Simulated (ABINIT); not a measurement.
# Vibrational modes of HfO₂

HfO₂ in the cubic space group Fm3̄m. Drawn are two of the zone-centre modes. The arrows give direction and relative size of each atom's displacement. Modes computed with LDA in ABINIT (a plane-wave cutoff of 980 eV and 8 × 8 × 8 k-points), at the computed lattice constants.

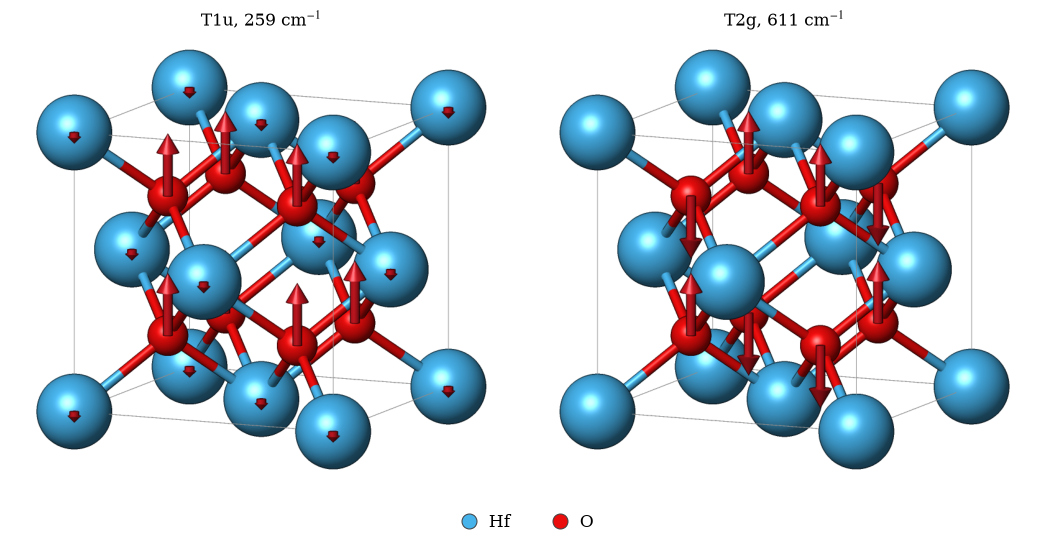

- The T1u mode at 259 cm⁻¹ is threefold, so the motion can also point elsewhere; in it O has 85 % of the kinetic energy.
- The T2g mode at 611 cm⁻¹ is threefold, so the motion can also point elsewhere; in it the Hf atom stays at rest and the O atoms move. It absorbs no infrared light.
- The electric field that a polar vibration sets up near the zone centre splits off a longitudinal mode at a higher frequency, which isn't drawn here.

Pure HfO₂ takes this form only at high temperature.

Wall times in the study that this comes from, which may hold more runs than are used here (ABINIT, LDA, HfO2, 3 atoms, k-mesh 8×8×8, cutoff 36 Ha), on shared hosts:

| run | hardware | wall time |
| --- | --- | --- |
| single point | 16 MPI ranks of Arm Neoverse V1 | 4.8 s |
| zone-centre linear response | 16 MPI ranks of Arm Neoverse V1 | 99 s |
| zone-centre analysis | 1 thread of Arm Neoverse V1 | 0.51 s |

Each time is that of one step. Some steps read the files of earlier runs, which need not all be listed here.
